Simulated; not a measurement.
# Neighbours in SnS, shell by shell

SnS (space group P1̄, No. 2), a = 4.057 Å, b = 4.057 Å, c = 10.935 Å, α = 98.1°, β = 90.8° and γ = 90.0°. The picture shows the structure after relaxing cell and atoms with PBEsol.

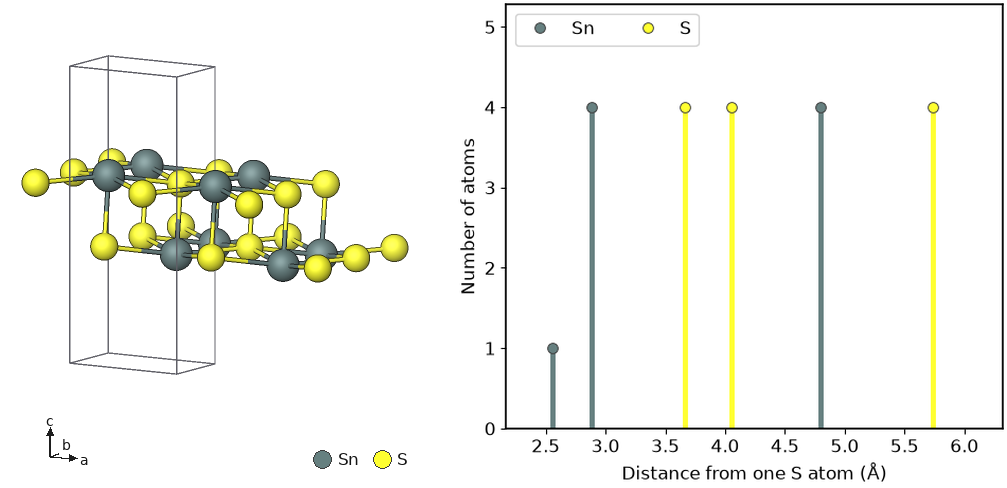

Counting outward from one S, the atoms come in shells: 1 Sn at 2.55 Å, 4 Sn at 2.88 Å, 4 S at 3.67 Å and 4 S at 4.06 Å. A pair distribution function has its peaks at these distances, each broadened by the atoms' motion. The nearest other S atoms lie 3.67 Å away, 1.44 times as far as the first shell.

| distance (Å) | element | atoms |
| --- | --- | --- |
| 2.554 | Sn | 1 |
| 2.881 | Sn | 4 |
| 3.667 | S | 4 |
| 4.057 | S | 4 |
| 4.794 | Sn | 4 |
| 5.737 | S | 4 |

The structure is taken as given: this run doesn't tell whether it is the form that the compound takes at room conditions.

Measured cost: 67 s on 4 threads of Arm Neoverse V1, shared host (cell relaxation, PBEsol, SnS, 4 atoms, k-mesh 8×8×4, cutoff 420 eV).
